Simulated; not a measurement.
# C8H18Cl2Si: one molecule under many settings

Aim: run C8H18Cl2Si under a spread of inputs, and see what each costs and gives.

The runs use an electronic-structure code, Gaussian basis; the settings change from run to run.

**1. The relaxed structure**

The structure was relaxed beforehand with PBE0-D4 in a triple-zeta def2 set.

SMILES `CC(C)(C)[Si](Cl)(Cl)C(C)(C)C`, 29 atoms, charge 0, spin multiplicity 1.

Atoms are counted from 1 here; the program's logs count them from 0.

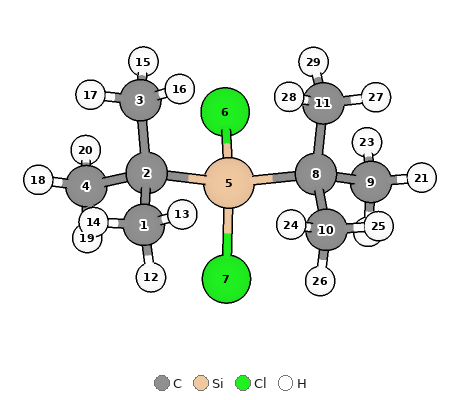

The structure; carbon grey, silicon light orange, chlorine green, hydrogen white; atoms are numbered from 1 in the order of the file.

**2. LC-wPBE/STO-3G**

Options: the search for lower states set to full.

Input file in.yaml:

```yaml
crystal:
  periodic: [false, false, false]
  atoms:
    - {symbol: C, position_ang: [-1.706052, 0.370202, 1.511889]}
    - {symbol: C, position_ang: [-0.446494, 1.141024, 1.113749]}
    - {symbol: C, position_ang: [0.685723, 0.818493, 2.090424]}
    - {symbol: C, position_ang: [-0.741571, 2.642287, 1.182838]}
    - {symbol: Si, position_ang: [0.060610, 0.720506, -0.664799]}
    - {symbol: Cl, position_ang: [1.735951, 1.858134, -1.092068]}
    - {symbol: Cl, position_ang: [-1.456145, 1.389460, -1.903942]}
    - {symbol: C, position_ang: [0.448225, -1.060802, -1.188160]}
    - {symbol: C, position_ang: [0.875739, -1.043108, -2.658721]}
    - {symbol: C, position_ang: [-0.789939, -1.948049, -1.048220]}
    - {symbol: C, position_ang: [1.590454, -1.633325, -0.347509]}
    - {symbol: H, position_ang: [-2.525610, 0.530305, 0.807178]}
    - {symbol: H, position_ang: [-1.525799, -0.703840, 1.588102]}
    - {symbol: H, position_ang: [-2.043974, 0.713728, 2.495992]}
    - {symbol: H, position_ang: [1.612656, 1.331586, 1.824790]}
    - {symbol: H, position_ang: [0.893515, -0.251438, 2.147588]}
    - {symbol: H, position_ang: [0.399542, 1.149455, 3.095027]}
    - {symbol: H, position_ang: [-1.023044, 2.902924, 2.209207]}
    - {symbol: H, position_ang: [-1.566333, 2.927063, 0.526851]}
    - {symbol: H, position_ang: [0.130458, 3.241731, 0.913249]}
    - {symbol: H, position_ang: [1.090462, -2.068603, -2.979417]}
    - {symbol: H, position_ang: [0.090418, -0.648127, -3.306563]}
    - {symbol: H, position_ang: [1.777281, -0.447717, -2.814887]}
    - {symbol: H, position_ang: [-1.101141, -2.066823, -0.008878]}
    - {symbol: H, position_ang: [-0.562593, -2.946974, -1.436969]}
    - {symbol: H, position_ang: [-1.638116, -1.557788, -1.615081]}
    - {symbol: H, position_ang: [1.871897, -2.616147, -0.741856]}
    - {symbol: H, position_ang: [1.304437, -1.773155, 0.696766]}
    - {symbol: H, position_ang: [2.479745, -0.999105, -0.376578]}
basis:
  gaussian: {orbitals: STO-3G}
hamiltonian: {xc: {name: LC-wPBE}}
scf: {lower_state_search: full}
output: {forces: true}
```

Command:

```
$ dft run in.yaml --threads 10 --pin off --events-out ev --progress --plain --max-ram 110592MiB --backend cpu
```

What it wrote:

```text
Functional definition: LC-wPBE
  name "LC-wPBE"
  cite "Vydrov & Scuseria, J. Chem. Phys. 125, 234109 (2006) doi:10.1063/1.2409292"
  cite "Heyd & Scuseria, J. Chem. Phys. 120, 7274 (2004) doi:10.1063/1.1668634"
  cite "Ernzerhof & Perdew, J. Chem. Phys. 109, 3313 (1998) doi:10.1063/1.476928"
  cite "Perdew, Burke & Ernzerhof, Phys. Rev. Lett. 77, 3865 (1996) doi:10.1103/PhysRevLett.77.3865"
  parent pbe
  parameter omega = 0.4/bohr
  exchange = pbe_x_sr(omega) + exact_x_lr(omega)
  correlation = pbe_c
1145 factors; integrals over basis functions are off by at most 3.0e-5 eV
543 factors; integrals over basis functions are off by at most 1.9e-6 eV
mean field evaluation 1: about -41034.2725 eV, gradient 2.7e1 eV
mean field evaluation 2: about -41034.0397 eV, gradient 2.7e1 eV
mean field evaluation 4: about -41037.1820 eV, gradient 1.5e0 eV
mean field evaluation 8: about -41037.1920 eV, gradient 1.7e-2 eV
mean field -41037.19203917 eV, -1508.0889914318 hartree, gradient 3.0e-5 eV, S^2 0.000000; 0 other end points of the search recorded, 0 dependent functions left out
the calculation of the forces begins
reference -41037.19203918 eV, -1508.0889914321 hartree; 57, 57 occupied and 28, 28 virtual orbitals, 1145 factors
Total energy: -41037.19203918 eV, -1508.0889914321 hartree
Atom 0 at    -1.706052     0.370202     1.511889 Å, force    -0.603795    -0.287222     0.374898 eV/Å
Atom 1 at    -0.446494     1.141024     1.113749 Å, force     0.244939    -0.208278    -0.880237 eV/Å
Atom 2 at     0.685723     0.818493     2.090424 Å, force     0.425348    -0.096601     0.620104 eV/Å
Atom 3 at    -0.741571     2.642287     1.182838 Å, force    -0.183999     0.664334     0.305229 eV/Å
Atom 4 at     0.060610     0.720506    -0.664799 Å, force    -0.043594    -0.495928     0.457463 eV/Å
Atom 5 at     1.735951     1.858134    -1.092068 Å, force     0.437436     0.268853    -0.086836 eV/Å
Atom 6 at    -1.456145     1.389460    -1.903942 Å, force    -0.400988     0.147880    -0.297621 eV/Å
Atom 7 at     0.448225    -1.060802    -1.188160 Å, force    -0.185844     0.881056     0.259745 eV/Å
Atom 8 at     0.875739    -1.043108    -2.658721 Å, force     0.218500    -0.269836    -0.669199 eV/Å
Atom 9 at    -0.789939    -1.948049    -1.048220 Å, force    -0.484777    -0.582736     0.006549 eV/Å
Atom 10 at     1.590454    -1.633325    -0.347509 Å, force     0.539071    -0.450913     0.305863 eV/Å
Atom 11 at    -2.525610     0.530305     0.807178 Å, force    -0.072552     0.067685    -0.145121 eV/Å
Atom 12 at    -1.525799    -0.703840     1.588102 Å, force     0.079746    -0.121624    -0.003700 eV/Å
Atom 13 at    -2.043974     0.713728     2.495992 Å, force    -0.015475     0.010072     0.022802 eV/Å
Atom 14 at     1.612656     1.331586     1.824790 Å, force     0.109254     0.108260    -0.106552 eV/Å
Atom 15 at     0.893515    -0.251438     2.147588 Å, force    -0.021487    -0.141673    -0.029509 eV/Å
Atom 16 at     0.399542     1.149455     3.095027 Å, force     0.003300     0.012180     0.025179 eV/Å
Atom 17 at    -1.023044     2.902924     2.209207 Å, force    -0.012527     0.047028     0.000789 eV/Å
Atom 18 at    -1.566333     2.927063     0.526851 Å, force    -0.134514    -0.028347    -0.142837 eV/Å
Atom 19 at     0.130458     3.241731     0.913249 Å, force     0.175401     0.027552    -0.063618 eV/Å
Atom 20 at     1.090462    -2.068603    -2.979417 Å, force     0.016707     0.001595    -0.045679 eV/Å
Atom 21 at     0.090418    -0.648127    -3.306563 Å, force    -0.165866     0.081826    -0.037251 eV/Å
Atom 22 at     1.777281    -0.447717    -2.814887 Å, force     0.143125     0.126906     0.051896 eV/Å
Atom 23 at    -1.101141    -2.066823    -0.008878 Å, force     0.010515     0.016389     0.145051 eV/Å
Atom 24 at    -0.562593    -2.946974    -1.436969 Å, force    -0.004329    -0.023774    -0.014443 eV/Å
Atom 25 at    -1.638116    -1.557788    -1.615081 Å, force    -0.088815     0.124270    -0.107877 eV/Å
Atom 26 at     1.871897    -2.616147    -0.741856 Å, force     0.014368    -0.023316    -0.010618 eV/Å
Atom 27 at     1.304437    -1.773155     0.696766 Å, force    -0.090204     0.001992     0.114175 eV/Å
Atom 28 at     2.479745    -0.999105    -0.376578 Å, force     0.091057     0.142369    -0.048646 eV/Å
Dipole moment:    -0.050702    -0.577494     0.532696 e Å
```

Run time: 1.6 s. Hardware: 10 threads of AMD EPYC 7R13, shared host; peak memory 1.9 GiB.

Largest force 0.937 eV/Å, dipole 3.78 D.

**3. r2SCAN50/cc-pVTZ**

Set apart from the defaults: D3(BJ) with three-body dispersion, the search for lower states set to full.

Edit in.yaml of step 2 so:

```diff
@@ -33,4 +33,4 @@
 basis:
-  gaussian: {orbitals: STO-3G}
-hamiltonian: {xc: {name: LC-wPBE}}
+  gaussian: {orbitals: cc-pVTZ}
+hamiltonian: {xc: {name: r2SCAN50}, dispersion: d3bjatm}
 scf: {lower_state_search: full}
```

Command:

```
$ dft run in.yaml --threads 10 --pin off --events-out ev --progress --plain --max-ram 110592MiB --backend cuda --devices 0, --max-vram 75GiB
```

What it wrote:

```text
Functional definition: r2SCAN50
  name "r2SCAN50"
  cite "Bursch, Neugebauer, Ehlert & Grimme, J. Chem. Phys. 156, 134105 (2022) doi:10.1063/5.0086040"
  cite "Furness, Kaplan, Ning, Perdew & Sun, J. Phys. Chem. Lett. 11, 8208 (2020) doi:10.1021/acs.jpclett.0c02405"
  cite "Furness, Kaplan, Ning, Perdew & Sun, J. Phys. Chem. Lett. 11, 9248 (2020) doi:10.1021/acs.jpclett.0c03077"
  parent r2scan
  parameter a = 0.5
  parameter k0 = 0.174
  parameter k1 = 0.065
  parameter a1 = 4.9479
  exchange = (1 - a)*r2scan_x(k0 = k0, k1 = k1, a1 = a1) + a*exact_x
  correlation = r2scan_c
3599 factors; their error is unknown
mean field evaluation 1: about -41499.2515 eV, gradient 7.4e1 eV
mean field evaluation 2: about -41502.2785 eV, gradient 6.3e1 eV
mean field evaluation 4: about -41511.9444 eV, gradient 3.1e0 eV
mean field evaluation 8: about -41511.9643 eV, gradient 3.5e-2 eV
mean field evaluation 16: about -41512.3538 eV, gradient 1.9e-4 eV
mean field -41512.35378597 eV, -1525.5508635506 hartree, gradient 1.4e-5 eV, S^2 0.000000; 0 other end points of the search recorded, 0 dependent functions left out
the calculation of the forces begins
reference -41512.35379560 eV, -1525.5508639041 hartree; 57, 57 occupied and 537, 537 virtual orbitals, 3599 factors
Total energy: -41512.77971925 eV, -1525.5665163097 hartree
Atom 0 at    -1.706052     0.370202     1.511889 Å, force    -0.058309    -0.023178     0.052403 eV/Å
Atom 1 at    -0.446494     1.141024     1.113749 Å, force    -0.013177     0.023957     0.038413 eV/Å
Atom 2 at     0.685723     0.818493     2.090424 Å, force     0.036567    -0.004500     0.072313 eV/Å
Atom 3 at    -0.741571     2.642287     1.182838 Å, force    -0.020622     0.065174     0.031065 eV/Å
Atom 4 at     0.060610     0.720506    -0.664799 Å, force    -0.006223    -0.070058     0.064593 eV/Å
Atom 5 at     1.735951     1.858134    -1.092068 Å, force    -0.103596    -0.066668     0.022533 eV/Å
Atom 6 at    -1.456145     1.389460    -1.903942 Å, force     0.094333    -0.037309     0.073341 eV/Å
Atom 7 at     0.448225    -1.060802    -1.188160 Å, force     0.012065    -0.037478    -0.025846 eV/Å
Atom 8 at     0.875739    -1.043108    -2.658721 Å, force     0.023854    -0.027828    -0.065549 eV/Å
Atom 9 at    -0.789939    -1.948049    -1.048220 Å, force    -0.042870    -0.068698    -0.004832 eV/Å
Atom 10 at     1.590454    -1.633325    -0.347509 Å, force     0.051051    -0.059226     0.023591 eV/Å
Atom 11 at    -2.525610     0.530305     0.807178 Å, force     0.248001    -0.039953     0.200075 eV/Å
Atom 12 at    -1.525799    -0.703840     1.588102 Å, force    -0.038676     0.325137    -0.022914 eV/Å
Atom 13 at    -2.043974     0.713728     2.495992 Å, force     0.109730    -0.095860    -0.295980 eV/Å
Atom 14 at     1.612656     1.331586     1.824790 Å, force    -0.280463    -0.145007     0.069581 eV/Å
Atom 15 at     0.893515    -0.251438     2.147588 Å, force    -0.072684     0.320859    -0.023509 eV/Å
Atom 16 at     0.399542     1.149455     3.095027 Å, force     0.076776    -0.096214    -0.305525 eV/Å
Atom 17 at    -1.023044     2.902924     2.209207 Å, force     0.086424    -0.087549    -0.307044 eV/Å
Atom 18 at    -1.566333     2.927063     0.526851 Å, force     0.244533    -0.097970     0.194741 eV/Å
Atom 19 at     0.130458     3.241731     0.913249 Å, force    -0.253020    -0.188932     0.079487 eV/Å
Atom 20 at     1.090462    -2.068603    -2.979417 Å, force    -0.067326     0.306257     0.105258 eV/Å
Atom 21 at     0.090418    -0.648127    -3.306563 Å, force     0.226396    -0.116990     0.202756 eV/Å
Atom 22 at     1.777281    -0.447717    -2.814887 Å, force    -0.268537    -0.177811     0.059772 eV/Å
Atom 23 at    -1.101141    -2.066823    -0.008878 Å, force     0.104117     0.040935    -0.310253 eV/Å
Atom 24 at    -0.562593    -2.946974    -1.436969 Å, force    -0.058571     0.303177     0.114711 eV/Å
Atom 25 at    -1.638116    -1.557788    -1.615081 Å, force     0.258559    -0.106587     0.162226 eV/Å
Atom 26 at     1.871897    -2.616147    -0.741856 Å, force    -0.091950     0.296908     0.110487 eV/Å
Atom 27 at     1.304437    -1.773155     0.696766 Å, force     0.070772     0.043630    -0.317447 eV/Å
Atom 28 at     2.479745    -0.999105    -0.376578 Å, force    -0.267153    -0.178219     0.001553 eV/Å
Dipole moment:    -0.033091    -0.376890     0.347657 e Å
```

It took 3.4 s on 1 × H100 with 10 threads of AMD EPYC 7R13, shared host; peak host memory 1.9 GiB.

Largest force 0.331 eV/Å, dipole 2.47 D.

**4. B3LYP5/6-31++G****

Edit in.yaml of step 3 so:

```diff
@@ -33,5 +33,4 @@
 basis:
-  gaussian: {orbitals: cc-pVTZ}
-hamiltonian: {xc: {name: r2SCAN50}, dispersion: d3bjatm}
-scf: {lower_state_search: full}
+  gaussian: {orbitals: "6-31++G**"}
+hamiltonian: {xc: {name: B3LYP5}}
 output: {forces: true}
```

Launched as before.

What it wrote:

```text
Functional definition: B3LYP5
  name "B3LYP5"
  cite "Stephens, Devlin, Chabalowski & Frisch, J. Phys. Chem. 98, 11623 (1994) doi:10.1021/j100096a001"
  cite "Becke, Phys. Rev. A 38, 3098 (1988) doi:10.1103/PhysRevA.38.3098"
  cite "Lee, Yang & Parr, Phys. Rev. B 37, 785 (1988) doi:10.1103/PhysRevB.37.785"
  cite "Vosko, Wilk & Nusair, Can. J. Phys. 58, 1200 (1980) doi:10.1139/p80-159"
  parameter a0 = 0.2
  parameter ax = 0.72
  parameter ac = 0.81
  exchange = (1 - a0 - ax)*slater_x + ax*b88_x + a0*exact_x
  correlation = (1 - ac)*vwn5_c + ac*lyp_c
2953 factors; integrals over basis functions are off by at most 1.2e-3 eV
mean field evaluation 1: about -41472.0519 eV, gradient 1.2e2 eV
mean field evaluation 2: about -41417.9778 eV, gradient 1.8e2 eV
mean field evaluation 4: about -41505.1832 eV, gradient 1.4e1 eV
mean field evaluation 8: about -41505.9768 eV, gradient 1.0e0 eV
mean field evaluation 16: about -41505.9799 eV, gradient 1.6e-4 eV
mean field -41505.97985330 eV, -1525.3166258451 hartree, gradient 1.7e-5 eV, S^2 0.000000; 0 other end points of the search recorded, 0 dependent functions left out
the calculation of the forces begins
reference -41505.98034100 eV, -1525.3166437678 hartree; 57, 57 occupied and 272, 272 virtual orbitals, 2953 factors
Total energy: -41505.98034100 eV, -1525.3166437678 hartree
Atom 0 at    -1.706052     0.370202     1.511889 Å, force    -0.250250    -0.146350     0.088765 eV/Å
Atom 1 at    -0.446494     1.141024     1.113749 Å, force     0.021612    -0.000244    -0.090072 eV/Å
Atom 2 at     0.685723     0.818493     2.090424 Å, force     0.220765    -0.058046     0.203678 eV/Å
Atom 3 at    -0.741571     2.642287     1.182838 Å, force    -0.067362     0.306820     0.041367 eV/Å
Atom 4 at     0.060610     0.720506    -0.664799 Å, force    -0.016478    -0.186907     0.172387 eV/Å
Atom 5 at     1.735951     1.858134    -1.092068 Å, force     0.484959     0.347661    -0.142256 eV/Å
Atom 6 at    -1.456145     1.389460    -1.903942 Å, force    -0.435848     0.213391    -0.375297 eV/Å
Atom 7 at     0.448225    -1.060802    -1.188160 Å, force    -0.013522     0.091492     0.005986 eV/Å
Atom 8 at     0.875739    -1.043108    -2.658721 Å, force     0.092019    -0.024094    -0.302244 eV/Å
Atom 9 at    -0.789939    -1.948049    -1.048220 Å, force    -0.242027    -0.185776     0.021294 eV/Å
Atom 10 at     1.590454    -1.633325    -0.347509 Å, force     0.226686    -0.122809     0.159435 eV/Å
Atom 11 at    -2.525610     0.530305     0.807178 Å, force    -0.098885    -0.001430    -0.022563 eV/Å
Atom 12 at    -1.525799    -0.703840     1.588102 Å, force    -0.018923    -0.096405     0.029677 eV/Å
Atom 13 at    -2.043974     0.713728     2.495992 Å, force    -0.055220     0.008323     0.090432 eV/Å
Atom 14 at     1.612656     1.331586     1.824790 Å, force     0.091902     0.035866     0.025508 eV/Å
Atom 15 at     0.893515    -0.251438     2.147588 Å, force     0.036017    -0.085427     0.043001 eV/Å
Atom 16 at     0.399542     1.149455     3.095027 Å, force     0.002627     0.016474     0.105500 eV/Å
Atom 17 at    -1.023044     2.902924     2.209207 Å, force    -0.030995     0.063212     0.083123 eV/Å
Atom 18 at    -1.566333     2.927063     0.526851 Å, force    -0.071822     0.065855    -0.025082 eV/Å
Atom 19 at     0.130458     3.241731     0.913249 Å, force     0.047982     0.088393     0.000765 eV/Å
Atom 20 at     1.090462    -2.068603    -2.979417 Å, force     0.029470    -0.080635    -0.067058 eV/Å
Atom 21 at     0.090418    -0.648127    -3.306563 Å, force    -0.039330     0.010469    -0.091978 eV/Å
Atom 22 at     1.777281    -0.447717    -2.814887 Å, force     0.079616     0.023137    -0.056995 eV/Å
Atom 23 at    -1.101141    -2.066823    -0.008878 Å, force    -0.047506    -0.045829     0.078067 eV/Å
Atom 24 at    -0.562593    -2.946974    -1.436969 Å, force    -0.010263    -0.103210    -0.025479 eV/Å
Atom 25 at    -1.638116    -1.557788    -1.615081 Å, force    -0.089962    -0.013924    -0.045715 eV/Å
Atom 26 at     1.871897    -2.616147    -0.741856 Å, force     0.047686    -0.094370    -0.011093 eV/Å
Atom 27 at     1.304437    -1.773155     0.696766 Å, force     0.007117    -0.038582     0.094907 eV/Å
Atom 28 at     2.479745    -0.999105    -0.376578 Å, force     0.099931     0.012945     0.011937 eV/Å
Dipole moment:    -0.034826    -0.396672     0.365904 e Å
```

It took 2.3 s on 1 × H100 with 10 threads of AMD EPYC 7R13, shared host; peak host memory 1.9 GiB.

Largest force 0.613 eV/Å, dipole 2.60 D.

**5. PBE0-DH/6-31G***

Set apart from the defaults: the search for lower states set to full.

Edit in.yaml of step 4 so:

```diff
@@ -33,4 +33,5 @@
 basis:
-  gaussian: {orbitals: "6-31++G**"}
-hamiltonian: {xc: {name: B3LYP5}}
+  gaussian: {orbitals: "6-31G*"}
+hamiltonian: {xc: {name: PBE0-DH}}
+scf: {lower_state_search: full}
 output: {forces: true}
```

Command:

```
$ dft run in.yaml --threads 10 --pin off --events-out ev --progress --plain --max-ram 110592MiB --backend cpu
```

What it wrote:

```text
Functional definition: PBE0-DH
  name "PBE0-DH"
  cite "Brémond & Adamo, J. Chem. Phys. 135, 024106 (2011) doi:10.1063/1.3604569"
  cite "Perdew, Burke & Ernzerhof, Phys. Rev. Lett. 77, 3865 (1996) doi:10.1103/PhysRevLett.77.3865"
  parameter a = 1/2
  parameter c = 1/8
  exchange = (1 - a)*pbe_x + a*exact_x
  correlation = (1 - c)*pbe_c + c*(mp2_os + mp2_ss)
2221 factors; integrals over basis functions are off by at most 7.8e-4 eV
mean field evaluation 1: about -41475.8027 eV, gradient 5.7e1 eV
mean field evaluation 2: about -41477.1223 eV, gradient 5.7e1 eV
mean field evaluation 4: about -41484.7762 eV, gradient 4.7e0 eV
mean field evaluation 8: about -41484.8455 eV, gradient 3.8e-1 eV
mean field evaluation 16: about -41484.8458 eV, gradient 6.6e-5 eV
mean field -41484.84578103 eV, -1524.5399630143 hartree, gradient 3.0e-6 eV, S^2 0.000000; 0 other end points of the search recorded, 0 dependent functions left out
23 core orbitals not correlated: weight in the atoms' cores, before any rotation towards them, 1.000 or more for the frozen orbitals, at most 0.000 for the correlated occupied ones
reference -41484.84579858 eV, -1524.5399636594 hartree; 34, 34 occupied and 156, 156 virtual orbitals, 2221 factors
second order -47.54562992 eV of doubles, -0.00000000 eV of singles
the calculation of the forces begins
Total energy: -41490.78900232 eV, -1524.7583723684 hartree
Atom 0 at    -1.706052     0.370202     1.511889 Å, force    -0.022351    -0.000099     0.025342 eV/Å
Atom 1 at    -0.446494     1.141024     1.113749 Å, force     0.003284     0.017346    -0.022998 eV/Å
Atom 2 at     0.685723     0.818493     2.090424 Å, force     0.009087     0.007136     0.032765 eV/Å
Atom 3 at    -0.741571     2.642287     1.182838 Å, force    -0.009674     0.021178     0.024297 eV/Å
Atom 4 at     0.060610     0.720506    -0.664799 Å, force    -0.008048    -0.090803     0.083730 eV/Å
Atom 5 at     1.735951     1.858134    -1.092068 Å, force     0.072292     0.048540    -0.019406 eV/Å
Atom 6 at    -1.456145     1.389460    -1.903942 Å, force    -0.065548     0.029707    -0.052795 eV/Å
Atom 7 at     0.448225    -1.060802    -1.188160 Å, force     0.000475     0.024525    -0.015527 eV/Å
Atom 8 at     0.875739    -1.043108    -2.658721 Å, force     0.009471    -0.023425    -0.022252 eV/Å
Atom 9 at    -0.789939    -1.948049    -1.048220 Å, force    -0.011087    -0.031123    -0.010690 eV/Å
Atom 10 at     1.590454    -1.633325    -0.347509 Å, force     0.019911    -0.027252    -0.000145 eV/Å
Atom 11 at    -2.525610     0.530305     0.807178 Å, force     0.010794    -0.000258     0.027176 eV/Å
Atom 12 at    -1.525799    -0.703840     1.588102 Å, force    -0.004049     0.026865     0.005865 eV/Å
Atom 13 at    -2.043974     0.713728     2.495992 Å, force     0.008188    -0.015230    -0.035726 eV/Å
Atom 14 at     1.612656     1.331586     1.824790 Å, force    -0.020659    -0.005770     0.019656 eV/Å
Atom 15 at     0.893515    -0.251438     2.147588 Å, force    -0.007415     0.026672     0.006696 eV/Å
Atom 16 at     0.399542     1.149455     3.095027 Å, force     0.014864    -0.013864    -0.034037 eV/Å
Atom 17 at    -1.023044     2.902924     2.209207 Å, force     0.008148     0.002393    -0.038588 eV/Å
Atom 18 at    -1.566333     2.927063     0.526851 Å, force     0.015065    -0.000056     0.024656 eV/Å
Atom 19 at     0.130458     3.241731     0.913249 Å, force    -0.023620    -0.007099     0.014670 eV/Å
Atom 20 at     1.090462    -2.068603    -2.979417 Å, force    -0.004514     0.039244     0.000168 eV/Å
Atom 21 at     0.090418    -0.648127    -3.306563 Å, force     0.021531    -0.017295     0.007839 eV/Å
Atom 22 at     1.777281    -0.447717    -2.814887 Å, force    -0.017047    -0.023092    -0.003261 eV/Å
Atom 23 at    -1.101141    -2.066823    -0.008878 Å, force     0.009212    -0.005338    -0.026391 eV/Å
Atom 24 at    -0.562593    -2.946974    -1.436969 Å, force    -0.013091     0.034135     0.015370 eV/Å
Atom 25 at    -1.638116    -1.557788    -1.615081 Å, force     0.018281    -0.021913     0.005819 eV/Å
Atom 26 at     1.871897    -2.616147    -0.741856 Å, force    -0.006395     0.035073     0.017388 eV/Å
Atom 27 at     1.304437    -1.773155     0.696766 Å, force     0.005982    -0.004217    -0.026754 eV/Å
Atom 28 at     2.479745    -0.999105    -0.376578 Å, force    -0.013086    -0.025982    -0.002867 eV/Å
Dipole moment:    -0.038512    -0.438655     0.404631 e Å
```

Wall time 11 s (10 threads of AMD EPYC 7R13, shared host); peak memory 1.9 GiB.

Largest force 0.124 eV/Å, dipole 2.87 D.

(Continued in part 2 of 2.)
